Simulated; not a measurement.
# Zr2Al3N: from a guess to a relaxed structure, part 2 of 4

Aim: relax a trial structure of Zr2Al3N and see where it ends.

DFT PBE, scalar-relativistic, plane waves, PAW.

## (3) Rough relaxation on the coarse mesh

input.yaml

```yaml
crystal:
  lattice:
    - [3.47044502, 0.0, 0.0]
    - [0.0, 3.47044502, 0.0]
    - [0.0, 0.0, 8.16819066]
  atoms:
    - { symbol: Zr, position: [0.5, 0.0, 0.14330605] }
    - { symbol: Zr, position: [0.0, 0.5, 0.85669395] }
    - { symbol: Al, position: [0.0, 0.0, 0.29333845] }
    - { symbol: Al, position: [0.0, 0.0, 0.70666155] }
    - { symbol: Al, position: [0.5, 0.5, 0.0] }
    - { symbol: "N", position: [0.5, 0.5, 0.5] }
basis:
  ecutwfc: 420
kpoints:
  mp_grid: { grid: [6, 6, 2] }
hamiltonian:
  xc: pbe
scf:
  occupations: { method: gaussian, width: 0.1 }
  lower_state_search: "off"
output:
  forces: true
  stress: true
  eigenvalues: true
relax:
  adjacent_minimum: "off"
  f_tol: 0.04
  max_steps: 70
  cell: { stress_tol: 0.4 }
```

On the command line:

```
$ dft run input.yaml --threads 1 --pin off --max-ram 2560MiB --backend cpu --events-out ev --progress --plain --runs-dir out
```

The program printed:

```text
Warning: RAYON_NUM_THREADS=1 ignored (pool sized by the plan → 1); use --threads N
Engine: dft, aarch64-unknown-linux-gnu
Pseudopotentials: kind: paw
Pseudopotential: Zr, paw, valence charge 12, recommended cutoff 420 eV (normal), Zr.paw
Pseudopotential: Al, paw, valence charge 3, recommended cutoff 420 eV (normal), Al.paw
Pseudopotential: N, paw, valence charge 5, recommended cutoff 420 eV (normal), N.paw
Functional definition: PBE
  parameter kappa = 0.804
  parameter beta = 0.06672455060314922
  exchange = pbe_x(kappa = kappa, mu = beta*pi^2/3)
  correlation = pbe_c(beta = beta)
Crystal: 6 atoms, lattice volume = 98.378 Å³
Basis set: ecut = 420 eV, 1895 PW (Γ), exchange–correlation on 48×48×120 points (8 copies of the dense FFT grid, shifted against one another)
Bands: 25, of which v1, the nominal top of the filled ones, is band 19 counted from 1 (18 counted from 0)
Symmetry: 8 space group operations
Space group: P-4m2 (ITA 115), of the structure as read, at distance tolerance 4.6e-5 Å
k-points: 20 of 72
Non-local potential: Zr, projectors of the file, l = 0: 3, l = 1: 2, l = 2: 2, l = 3: 2
Non-local potential: Al, projectors of the file, l = 0: 2, l = 1: 2, l = 2: 1
Non-local potential: N, projectors of the file, l = 0: 2, l = 1: 2, l = 2: 1
PAW form: soft (Blöchl's): semilocal exchange-correlation on the pseudo side does not see the compensation charge
PAW one-centre angular grid: Zr, 590 points (default); XC on 64 Gauss nodes
PAW one-centre angular grid: Al, 110 points (default); XC on 64 Gauss nodes
PAW one-centre angular grid: N, 110 points (default); XC on 64 Gauss nodes
Initial density: superposition of atomic densities (neutral atoms: chi_scale 0, normalization atom), corrected by the library's trained network
Initial wavefunctions: pseudopotential atomic-orbital guess
Functional: x = pbe(κ = 0.804, μ = 0.2195149727645171), c = pbe(β = 0.06672455060314922)
SCF iter   1: F=—  HF=-10340.871914 eV  |F-HF|=—  |Δ(HF+E_count)|=         —  Δρ=1.40e-2  dr2=1.54e-1  ethr=1.77e-3  ⟨swp⟩=6.1  Hψ=2274  notcnv=0
preconditioner: auto → Kerker (q_TF=auto, 2.328 Å⁻¹)  [metal: Δε(μ)=0.067 eV  Ē_g=4.841 eV  σ=0.100 eV  W_gap=0.34  n_scr=18 (ndim 8)  ℏωp=17.6 eV  f_vac=0.000  D(μ)=4.69/eV (n_scr^D=46)]
SCF iter   2: F=—  HF=-10340.855062 eV  |F-HF|=—  |Δ(HF+E_count)|=   1.69e-2  Δρ=8.29e-3  dr2=5.74e-2  ethr=4.05e-4  ⟨swp⟩=1.0  Hψ=660  notcnv=0
SCF iter   3: F=—  HF=-10340.847887 eV  |F-HF|=—  |Δ(HF+E_count)|=   7.18e-3  Δρ=1.01e-3  dr2=2.59e-3  ethr=1.51e-4  ⟨swp⟩=2.1  Hψ=628  notcnv=0  defer=1
SCF iter   4: F=—  HF=-10340.847534 eV  |F-HF|=—  |Δ(HF+E_count)|=   3.53e-4  Δρ=3.30e-4  dr2=2.23e-4  ethr=6.82e-6  ⟨swp⟩=2.6  Hψ=645  notcnv=0  defer=1
SCF iter   5: F=—  HF=-10340.847502 eV  |F-HF|=—  |Δ(HF+E_count)|=   3.18e-5  Δρ=8.44e-5  dr2=1.52e-5  ethr=5.88e-7  ⟨swp⟩=2.0  Hψ=653  notcnv=0  defer=1
SCF iter   6: F=—  HF=-10340.847459 eV  |F-HF|=—  |Δ(HF+E_count)|=   4.30e-5  Δρ=2.06e-5  dr2=6.95e-7  ethr=3.99e-8  ⟨swp⟩=2.0  Hψ=646  notcnv=0  defer=3
SCF iter   7: F=-10340.847459 eV  HF=-10340.847459 eV  |F-HF|=1.38e-10  |Δ(HF+E_count)|=   2.81e-8  Δρ=4.76e-6  dr2=2.08e-8  ethr=2.63e-10  ⟨swp⟩=8.1  Hψ=2239  notcnv=0
SCF 1 converged in 7 iterations: F = -10340.847459 eV  dr2 = 2.08e-8
relax step   1: F+E_penalty+E_count = -10340.84745889 eV  Δ(F+E_penalty+E_count) = +0.000e0 eV  max|allowed force component| = 1.087e1 eV/Å  Δτ_max = 0.0000 Å  P = +60.535 GPa  Ω = 98.378 Å³  (7 SCF iters, dr2 threshold 1.00e-7 eV, accepted)
Crystal: 6 atoms, lattice volume = 107.695 Å³
Basis set: ecut = 420 eV, 2099 PW (Γ), exchange–correlation on 48×48×120 points (8 copies of the dense FFT grid, shifted against one another)
Initial density: handed on by an earlier stage of this run
Initial wavefunctions: those handed on with the density
SCF iter   1: F=—  HF=-10348.485998 eV  |F-HF|=—  |Δ(HF+E_count)|=         —  Δρ=5.43e-2  dr2=1.62e1  ethr=3.10e-3  ⟨swp⟩=5.4  Hψ=2041  notcnv=0
preconditioner: auto → Kerker (q_TF=auto, 2.293 Å⁻¹)  [metal: Δε(μ)=0.034 eV  Ē_g=4.918 eV  σ=0.100 eV  W_gap=0.19  n_scr=18 (ndim 8)  ℏωp=16.8 eV  f_vac=0.000  D(μ)=6.50/eV (n_scr^D=56)]
SCF iter   2: F=—  HF=-10347.687591 eV  |F-HF|=—  |Δ(HF+E_count)|=   7.98e-1  Δρ=2.74e-2  dr2=5.59e0  ethr=3.10e-3  ⟨swp⟩=2.0  Hψ=737  notcnv=0  defer=12
SCF iter   3: F=—  HF=-10347.250865 eV  |F-HF|=—  |Δ(HF+E_count)|=   4.37e-1  Δρ=5.66e-3  dr2=1.31e-1  ethr=3.10e-3  ⟨swp⟩=2.4  Hψ=760  notcnv=0  defer=12
SCF iter   4: F=—  HF=-10347.230818 eV  |F-HF|=—  |Δ(HF+E_count)|=   2.00e-2  Δρ=1.52e-3  dr2=7.85e-3  ethr=3.44e-4  ⟨swp⟩=2.4  Hψ=851  notcnv=0  defer=19
SCF iter   5: F=—  HF=-10347.230330 eV  |F-HF|=—  |Δ(HF+E_count)|=   4.88e-4  Δρ=5.43e-4  dr2=4.41e-4  ethr=2.07e-5  ⟨swp⟩=1.2  Hψ=485  notcnv=0  defer=19
SCF iter   6: F=—  HF=-10347.230197 eV  |F-HF|=—  |Δ(HF+E_count)|=   1.33e-4  Δρ=1.23e-4  dr2=3.32e-5  ethr=1.16e-6  ⟨swp⟩=2.0  Hψ=691  notcnv=0  defer=19
SCF iter   7: F=—  HF=-10347.230197 eV  |F-HF|=—  |Δ(HF+E_count)|=   1.65e-7  Δρ=2.85e-5  dr2=1.33e-6  ethr=8.75e-8  ⟨swp⟩=2.2  Hψ=616  notcnv=0  defer=20
SCF iter   8: F=-10347.230197 eV  HF=-10347.230197 eV  |F-HF|=1.77e-8  |Δ(HF+E_count)|=   7.02e-8  Δρ=5.13e-6  dr2=4.61e-8  ethr=1.58e-9  ⟨swp⟩=8.9  Hψ=2104  notcnv=0
SCF 2 converged in 8 iterations: F = -10347.230197 eV  dr2 = 4.61e-8
relax step   2: F+E_penalty+E_count = -10347.23019712 eV  Δ(F+E_penalty+E_count) = -6.383e0 eV  max|allowed force component| = 7.449e0 eV/Å  Δτ_max = 0.1948 Å  P = +36.233 GPa  Ω = 107.695 Å³  energy of the carried Pulay correction = -7.233e-3 eV  (8 SCF iters, dr2 threshold 6.00e-7 eV, accepted)
Crystal: 6 atoms, lattice volume = 115.085 Å³
Basis set: ecut = 420 eV, 2237 PW (Γ), exchange–correlation on 48×48×120 points (8 copies of the dense FFT grid, shifted against one another)
SCF iter   1: F=—  HF=-10352.127278 eV  |F-HF|=—  |Δ(HF+E_count)|=         —  Δρ=4.53e-2  dr2=1.52e1  ethr=3.10e-3  ⟨swp⟩=5.3  Hψ=2069  notcnv=0
preconditioner: auto → Kerker (q_TF=auto, 2.268 Å⁻¹)  [metal: Δε(μ)=0.001 eV  Ē_g=4.779 eV  σ=0.100 eV  W_gap=0.00  n_scr=26 (ndim 8)  ℏωp=16.2 eV  f_vac=0.000  D(μ)=8.55/eV (n_scr^D=86)]
SCF iter   2: F=—  HF=-10351.484409 eV  |F-HF|=—  |Δ(HF+E_count)|=   6.43e-1  Δρ=2.14e-2  dr2=4.39e0  ethr=3.10e-3  ⟨swp⟩=1.9  Hψ=709  notcnv=0  defer=3
SCF iter   3: F=—  HF=-10351.162471 eV  |F-HF|=—  |Δ(HF+E_count)|=   3.22e-1  Δρ=4.81e-3  dr2=2.98e-1  ethr=3.10e-3  ⟨swp⟩=2.0  Hψ=711  notcnv=0  defer=3
SCF iter   4: F=—  HF=-10351.133185 eV  |F-HF|=—  |Δ(HF+E_count)|=   2.93e-2  Δρ=1.83e-3  dr2=7.55e-3  ethr=7.85e-4  ⟨swp⟩=1.8  Hψ=675  notcnv=0  defer=12
SCF iter   5: F=—  HF=-10351.132723 eV  |F-HF|=—  |Δ(HF+E_count)|=   4.62e-4  Δρ=3.48e-4  dr2=2.29e-4  ethr=1.99e-5  ⟨swp⟩=2.2  Hψ=627  notcnv=0  defer=12
SCF iter   6: F=—  HF=-10351.132589 eV  |F-HF|=—  |Δ(HF+E_count)|=   1.34e-4  Δρ=1.03e-4  dr2=1.58e-5  ethr=6.04e-7  ⟨swp⟩=2.4  Hψ=704  notcnv=0  defer=12
SCF iter   7: F=—  HF=-10351.132589 eV  |F-HF|=—  |Δ(HF+E_count)|=   5.54e-8  Δρ=3.04e-5  dr2=2.89e-6  ethr=4.15e-8  ⟨swp⟩=2.0  Hψ=686  notcnv=0  defer=12
SCF iter   8: F=-10351.132589 eV  HF=-10351.132589 eV  |F-HF|=6.10e-9  |Δ(HF+E_count)|=   2.56e-7  Δρ=5.21e-6  dr2=4.14e-8  ethr=1.58e-9  ⟨swp⟩=8.0  Hψ=2096  notcnv=0
SCF 3 converged in 8 iterations: F = -10351.132589 eV  dr2 = 4.14e-8
relax step   3: F+E_penalty+E_count = -10351.13258859 eV  Δ(F+E_penalty+E_count) = -3.902e0 eV  max|allowed force component| = 4.819e0 eV/Å  Δτ_max = 0.1947 Å  P = +21.523 GPa  Ω = 115.085 Å³  energy of the carried Pulay correction = -1.252e-2 eV  (8 SCF iters, dr2 threshold 6.00e-7 eV, accepted)
[... from here on, the SCF cycles and remarks between the steps are left out ...]
relax step   4: F+E_penalty+E_count = -10353.63239442 eV  Δ(F+E_penalty+E_count) = -2.500e0 eV  max|allowed force component| = 1.853e0 eV/Å  Δτ_max = 0.1948 Å  P = +11.989 GPa  Ω = 121.498 Å³  energy of the carried Pulay correction = -1.683e-2 eV  (8 SCF iters, dr2 threshold 6.00e-7 eV, accepted)
relax step   5: F+E_penalty+E_count = -10354.81351127 eV  Δ(F+E_penalty+E_count) = -1.181e0 eV  max|allowed force component| = 1.769e0 eV/Å  Δτ_max = 0.1187 Å  P = +6.767 GPa  Ω = 126.336 Å³  energy of the carried Pulay correction = -1.992e-2 eV  (8 SCF iters, dr2 threshold 6.00e-7 eV, accepted)
relax step   6: F+E_penalty+E_count = -10355.73296683 eV  Δ(F+E_penalty+E_count) = -9.195e-1 eV  max|allowed force component| = 2.104e0 eV/Å  Δτ_max = 0.0585 Å  P = +4.043 GPa  Ω = 127.122 Å³  energy of the carried Pulay correction = -2.041e-2 eV  (7 SCF iters, dr2 threshold 6.00e-7 eV, accepted)
relax step   7: F+E_penalty+E_count = -10356.83745911 eV  Δ(F+E_penalty+E_count) = -1.104e0 eV  max|allowed force component| = 1.697e0 eV/Å  Δτ_max = 0.0397 Å  P = +0.834 GPa  Ω = 126.632 Å³  energy of the carried Pulay correction = -2.010e-2 eV  (6 SCF iters, dr2 threshold 6.00e-7 eV, accepted)
relax step   8: F+E_penalty+E_count = -10358.02179125 eV  Δ(F+E_penalty+E_count) = -1.184e0 eV  max|allowed force component| = 8.162e-1 eV/Å  Δτ_max = 0.0557 Å  P = -1.694 GPa  Ω = 124.150 Å³  energy of the carried Pulay correction = -1.854e-2 eV  (6 SCF iters, dr2 threshold 6.00e-7 eV, accepted)
relax step   9: F+E_penalty+E_count = -10359.18391730 eV  Δ(F+E_penalty+E_count) = -1.162e0 eV  max|allowed force component| = 2.700e-1 eV/Å  Δτ_max = 0.0558 Å  P = -2.988 GPa  Ω = 118.884 Å³  energy of the carried Pulay correction = -1.510e-2 eV  (7 SCF iters, dr2 threshold 6.00e-7 eV, accepted)
relax step  10: F+E_penalty+E_count = -10360.29026554 eV  Δ(F+E_penalty+E_count) = -1.106e0 eV  max|allowed force component| = 4.771e-1 eV/Å  Δτ_max = 0.0424 Å  P = -2.795 GPa  Ω = 111.181 Å³  energy of the carried Pulay correction = -9.775e-3 eV  (7 SCF iters, dr2 threshold 6.00e-7 eV, accepted)
relax step  11: F+E_penalty+E_count = -10361.08613267 eV  Δ(F+E_penalty+E_count) = -7.959e-1 eV  max|allowed force component| = 4.349e-1 eV/Å  Δτ_max = 0.0264 Å  P = -0.576 GPa  Ω = 102.628 Å³  energy of the carried Pulay correction = -3.382e-3 eV  (7 SCF iters, dr2 threshold 6.00e-7 eV, accepted)
relax step  12: F+E_penalty+E_count = -10361.34860185 eV  Δ(F+E_penalty+E_count) = -2.625e-1 eV  max|allowed force component| = 2.047e-1 eV/Å  Δτ_max = 0.0138 Å  P = -0.113 GPa  Ω = 98.245 Å³  energy of the carried Pulay correction = +1.075e-4 eV  (8 SCF iters, dr2 threshold 6.00e-7 eV, accepted)
relax step  13: F+E_penalty+E_count = -10361.35245676 eV  Δ(F+E_penalty+E_count) = -3.855e-3 eV  max|allowed force component| = 2.481e-2 eV/Å  Δτ_max = 0.0113 Å  P = -0.152 GPa  Ω = 98.356 Å³  energy of the carried Pulay correction = +1.767e-5 eV  (6 SCF iters, dr2 threshold 6.00e-7 eV, accepted)
relax step  14: F+E_penalty+E_count = -10362.20935505 eV  Δ(F+E_penalty+E_count) = -8.569e-1 eV  max|allowed force component| = 1.770e-1 eV/Å  Δτ_max = 0.0000 Å  P = +5.168 GPa  Ω = 98.356 Å³  stress off target by 1.45e1 GPa  SCF on the basis re-selected at this cell (its energy is not comparable with the rows above)  (7 SCF iters)
relax step  15: F+E_penalty+E_count = -10362.40414960 eV  Δ(F+E_penalty+E_count) = -1.948e-1 eV  max|allowed force component| = 1.315e-1 eV/Å  Δτ_max = 0.0097 Å  P = +2.400 GPa  Ω = 100.280 Å³  energy of the carried Pulay correction = -1.548e-3 eV  (6 SCF iters, dr2 threshold 6.00e-7 eV, accepted)
relax step  16: F+E_penalty+E_count = -10362.43712302 eV  Δ(F+E_penalty+E_count) = -3.297e-2 eV  max|allowed force component| = 3.758e-2 eV/Å  Δτ_max = 0.0173 Å  P = -0.900 GPa  Ω = 103.588 Å³  energy of the carried Pulay correction = -4.114e-3 eV  (7 SCF iters, dr2 threshold 6.00e-7 eV, accepted)
relax step  17: F+E_penalty+E_count = -10362.44455882 eV  Δ(F+E_penalty+E_count) = -7.436e-3 eV  max|allowed force component| = 1.413e-2 eV/Å  Δτ_max = 0.0080 Å  P = +0.222 GPa  Ω = 102.363 Å³  energy of the carried Pulay correction = -3.174e-3 eV  (7 SCF iters, dr2 threshold 6.00e-7 eV, accepted)
relax step  18: F+E_penalty+E_count = -10362.44465872 eV  Δ(F+E_penalty+E_count) = -9.989e-5 eV  max|allowed force component| = 9.874e-4 eV/Å  Δτ_max = 0.0015 Å  P = -0.008 GPa  Ω = 102.606 Å³  energy of the carried Pulay correction = -3.361e-3 eV  (6 SCF iters, dr2 threshold 4.32e-7 eV, accepted)
Basis set: ecut = 420 eV, 2015 PW (Γ), exchange–correlation on 40×40×180 points (8 copies of the dense FFT grid, shifted against one another)
iter 1 solved again at ethr=5.21e-7 eV; its pass at ethr=3.10e-3 eV (dr2=1.98e-4 eV) is discarded
SCF iter   1: F=—  HF=-10362.450250 eV  |F-HF|=—  |Δ(HF+E_count)|=         —  Δρ=2.02e-4  dr2=7.76e-6  ethr=5.21e-7  ⟨swp⟩=2.4  Hψ=3413  notcnv=0
preconditioner: auto → Kerker (q_TF=auto, 2.312 Å⁻¹)  [metal: Δε(μ)=0.029 eV  Ē_g=5.952 eV  σ=0.100 eV  W_gap=0.16  n_scr=20 (ndim 8)  ℏωp=17.2 eV  f_vac=0.000  D(μ)=6.97/eV (n_scr^D=86)]
SCF iter   2: F=—  HF=-10362.450416 eV  |F-HF|=—  |Δ(HF+E_count)|=   1.66e-4  Δρ=1.02e-4  dr2=1.55e-6  ethr=2.04e-8  ⟨swp⟩=2.0  Hψ=661  notcnv=0
SCF iter   3: F=—  HF=-10362.450424 eV  |F-HF|=—  |Δ(HF+E_count)|=   7.33e-6  Δρ=1.61e-5  dr2=4.23e-8  ethr=4.07e-9  ⟨swp⟩=2.0  Hψ=671  notcnv=0
iter 4 did not close the SCF: its close was put off for the readings that it lacked (scf_convergence_deferred on its scf_iter line)
SCF iter   4: F=-10362.450424 eV  HF=-10362.450424 eV  |F-HF|=4.95e-9  |Δ(HF+E_count)|=   1.87e-7  Δρ=2.84e-6  dr2=1.90e-9  ethr=1.11e-10  ⟨swp⟩=2.0  Hψ=671  notcnv=0
iter 5 did not close the SCF: its close was put off for the readings that it lacked (scf_convergence_deferred on its scf_iter line)
SCF iter   5: F=-10362.450424 eV  HF=-10362.450424 eV  |F-HF|=3.82e-11  |Δ(HF+E_count)|=   5.43e-9  Δρ=3.26e-7  dr2=1.20e-10  ethr=4.99e-12  ⟨swp⟩=2.0  Hψ=724  notcnv=0
SCF iter   6: F=-10362.450424 eV  HF=-10362.450424 eV  |F-HF|=5.46e-12  |Δ(HF+E_count)|=  1.82e-12  Δρ=6.62e-8  dr2=4.87e-12  ethr=1.00e-12  ⟨swp⟩=2.0  Hψ=1431  notcnv=0
SCF 19 converged in 6 iterations: F = -10362.450424 eV  dr2 = 4.87e-12
relax step  19: F+E_penalty+E_count = -10362.45042379 eV  Δ(F+E_penalty+E_count) = -5.765e-3 eV  max|allowed force component| = 1.799e-3 eV/Å  Δτ_max = 0.0000 Å  P = +0.067 GPa  Ω = 102.606 Å³  stress off target by 1.72e-1 GPa  SCF on the basis re-selected at this cell (its energy is not comparable with the rows above)  (6 SCF iters)
basis re-selected at this cell: Δ(F+E_penalty+E_count) = -5.765e-3 eV, ΔP = +0.075 GPa vs the last step (what re-selecting the basis moved, of the pressure what is left beyond the Pulay correction that the steps carried, after the strain that the cell walked since its last selection, with what the two solves' SCF thresholds leave and, on support functions, any second-order correction that the steps lacked; it is no measure of the basis error at this ecutwfc). The dense FFT grid was sized anew with the basis: this SCF ran on 20×20×90 points, the steps before it on 20×20×81, so part of this shift can come from that change (see relax.cell in the input reference). This SCF's stress stands 1.72e-1 GPa from its target on what of the cell is left free (relax.cell.stress_tol is 4.00e-1 GPa) and its largest allowed force component is 1.80e-3 eV/Å (relax.f_tol is 4.00e-2 eV/Å): within both
SCF converged after 6 iterations
Free energy (F): -10362.450424 eV
Harris-Foulkes:  -10362.450424 eV  (|F-HF|=5.46e-12)
Internal energy: -10362.415608 eV  (E = F + TS)
E sigma→0 (E₀):  -10362.433016 eV
Entropy (-TS):   -0.034815 eV (-5.803 meV/atom)
Fermi energy:    10.549237 eV
--- Per-component energies (eV) ---
  E_band       = -198.314378
  E_kinetic    = 864.662099
  E_local      = -2008.741763  (includes V_loc(G=0)·N_el)
  E_nonlocal   = 240.475566
  E_hartree    = 720.585708
  E_xc         = -502.207041
  E_vxc        = -544.747684  (∫ρ·V_xc dr)
  E_paw        = -7437.401742  (= ΣΔE_a)
  E_vpaw       = -191.134149  (= ΣTr[D̂ρ^β])
  E_aug_tail   = 0.000130  (compensation charges beyond the density's cutoff)
  E_ewald      = -2239.788565
  E_smearing   = -0.034815  (= −TS)
  E_closure    = 0.000000  (closes the sum)
  Σ components = -10362.450424   (vs F -10362.450424, Δ=0.00e0)
--- Forces (eV/Å), atoms counted from 1 ---
  atom   1  Zr     0.00000000     0.00000000     0.00050816
  atom   2  Zr     0.00000000     0.00000000    -0.00050816
  atom   3  Al    -0.00000000    -0.00000000     0.00179946
  atom   4  Al    -0.00000000    -0.00000000    -0.00179946
  atom   5  Al    -0.00000000    -0.00000000     0.00000000
  atom   6  N     -0.00000000    -0.00000000     0.00000000
  max |Σ_I F_I| component: 9.71e-17 eV/Å
--- Stress (GPa, compression-positive) ---
        0.013793      -0.000000      -0.000000
       -0.000000       0.013793       0.000000
       -0.000000       0.000000       0.172034
  P = ⅓ Tr σ = 0.0665 GPa (0.665 kbar)
--- Band table (eV; the first three rows and the last of 20) ---
  k-point 0: bands = ["-37.8075", "-37.8074", "-15.9243", "-15.9201", "-15.1369", "-15.1369", "-15.1077", "-15.1077", "-5.7297", "2.1811", "2.7817", "4.9556", "6.3787", "8.1632", "8.6564", "8.6564", "8.8133", "9.1124", "9.3696", "9.5316", "11.1858", "14.4326", "14.4326", "14.5239", "14.5239"]
  k-point 1: bands = ["-37.8075", "-37.8074", "-15.9242", "-15.9201", "-15.1369", "-15.1369", "-15.1077", "-15.1077", "-5.7297", "2.0954", "2.9883", "4.5829", "7.2827", "7.3506", "8.6565", "8.6565", "9.0151", "9.0275", "9.4121", "9.4859", "11.2218", "14.4127", "14.4127", "14.5460", "14.5460"]
  k-point 2: bands = ["-37.7612", "-37.7610", "-15.8749", "-15.8713", "-15.5311", "-15.5012", "-15.1029", "-15.0736", "-5.3990", "2.6438", "3.2821", "5.0018", "6.7323", "6.9845", "8.7660", "8.8488", "9.0205", "9.4933", "10.0586", "10.1200", "12.3302", "12.7098", "13.1226", "14.6134", "14.6945"]
  k-point 19: bands = ["-37.4365", "-37.4365", "-16.3853", "-16.3851", "-16.3529", "-16.3524", "-15.5429", "-15.5429", "-2.6967", "4.4915", "4.4915", "7.4859", "7.6562", "7.6562", "8.2952", "9.4495", "9.4624", "10.0597", "10.2186", "10.4331", "10.4331", "11.3026", "11.3026", "12.9032", "13.5902"]
--- Relaxed structure (17 steps of the walk, 17 accepted, 2 SCFs on fresh bases) ---
  F+E_penalty+E_count = -10362.45042379 eV   max|allowed force component| = 1.799e-3 eV/Å   (the final SCF, on the basis selected at the relaxed cell)
  cell:  # Å, volume = 102.6058 Å³
    - [2.8351754005984398, 1.1582889325399473e-33, 2.9681153896336152e-33]
    - [1.1582889325399473e-33, 2.8351754005984398, 0.0]
    - [6.985885747703779e-33, 0.0, 12.76473623678027]
  atoms:
    - { symbol: Zr, position: [0.5, 2.0208622256714812e-67, 0.20075121615638472] }
    - { symbol: Zr, position: [8.298264641479724e-34, 0.5, 0.7992487838436155] }
    - { symbol: Al, position: [-2.0281756527085756e-33, 0.0, 0.40177290078701633] }
    - { symbol: Al, position: [2.0888735132000674e-33, 0.0, 0.5982270992129837] }
    - { symbol: Al, position: [0.5, 0.5, 2.1237548781418958e-19] }
    - { symbol: N, position: [0.5, 0.5, 0.5] }
```

Wall time 93 s (1 thread of Arm Neoverse V2, shared host); peak memory 0.34 GiB.

Step by step:

| step | energy from step 1 (eV/cell) | largest force component (eV/Å) | pressure (GPa) | volume (Å³) |
| --- | --- | --- | --- | --- |
| 1 | 0.0000 | 10.8658 | 60.54 | 98.38 |
| 2 | -6.3827 | 7.4494 | 36.23 | 107.70 |
| 3 | -10.2851 | 4.8188 | 21.52 | 115.08 |
| 4 | -12.7849 | 1.8535 | 11.99 | 121.50 |
| 5 | -13.9661 | 1.7695 | 6.77 | 126.34 |
| 6 | -14.8855 | 2.1041 | 4.04 | 127.12 |
| 7 | -15.9900 | 1.6967 | 0.83 | 126.63 |
| 8 | -17.1743 | 0.8162 | -1.69 | 124.15 |
| 9 | -18.3365 | 0.2700 | -2.99 | 118.88 |
| 10 | -19.4428 | 0.4771 | -2.80 | 111.18 |
| 11 | -20.2387 | 0.4349 | -0.58 | 102.63 |
| 12 | -20.5011 | 0.2047 | -0.11 | 98.25 |
| 13 | -20.5050 | 0.0248 | -0.15 | 98.36 |
| 14 | -21.3619 | 0.1770 | 5.17 | 98.36 |
| 15 | -21.5567 | 0.1315 | 2.40 | 100.28 |
| 16 | -21.5897 | 0.0376 | -0.90 | 103.59 |
| 17 | -21.5971 | 0.0141 | 0.22 | 102.36 |
| 18 | -21.5972 | 0.0010 | -0.01 | 102.61 |
| 19 | -21.6030 | 0.0018 | 0.07 | 102.61 |

Step 1 is the start. Steps 14, 19 each repeat the geometry before them on a plane-wave basis chosen anew, so the energy can jump there without any move.

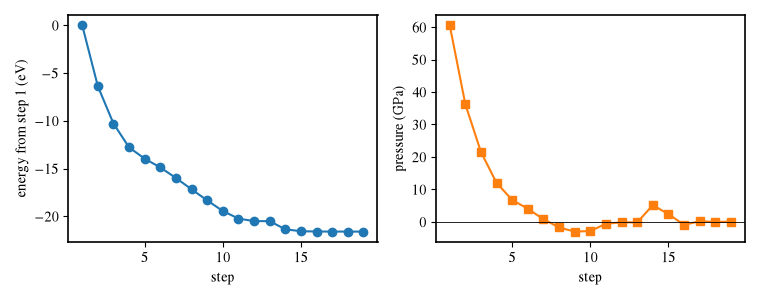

Energy and pressure along the relaxation.

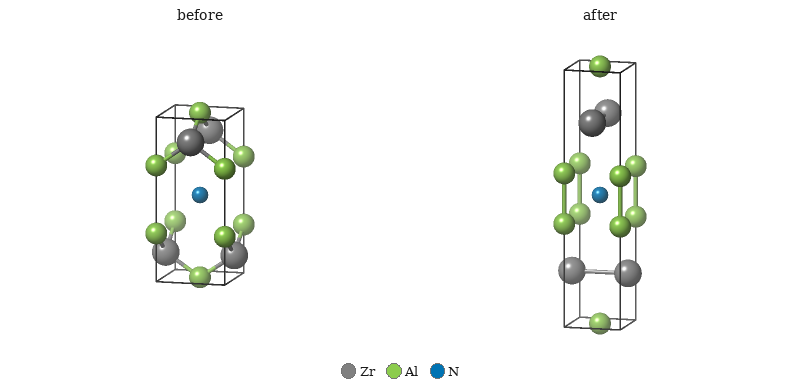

Before and after, at one scale.

|  | before | after | change |
| --- | --- | --- | --- |
| a (Å) | 3.470 | 2.835 | -18.3 % |
| b (Å) | 3.470 | 2.835 | -18.3 % |
| c (Å) | 8.168 | 12.765 | +56.3 % |
| volume (Å³/atom) | 16.40 | 17.10 | +4.3 % |
| shortest distance (Å) | 2.093 | 2.365 | +13.0 % |
| space group (0.01 Å) | P-4m2 | P-4m2 | same |

The run keeps the 8 symmetry operations of the start, so it could not have lowered the symmetry.

[end of part 2 of 4]
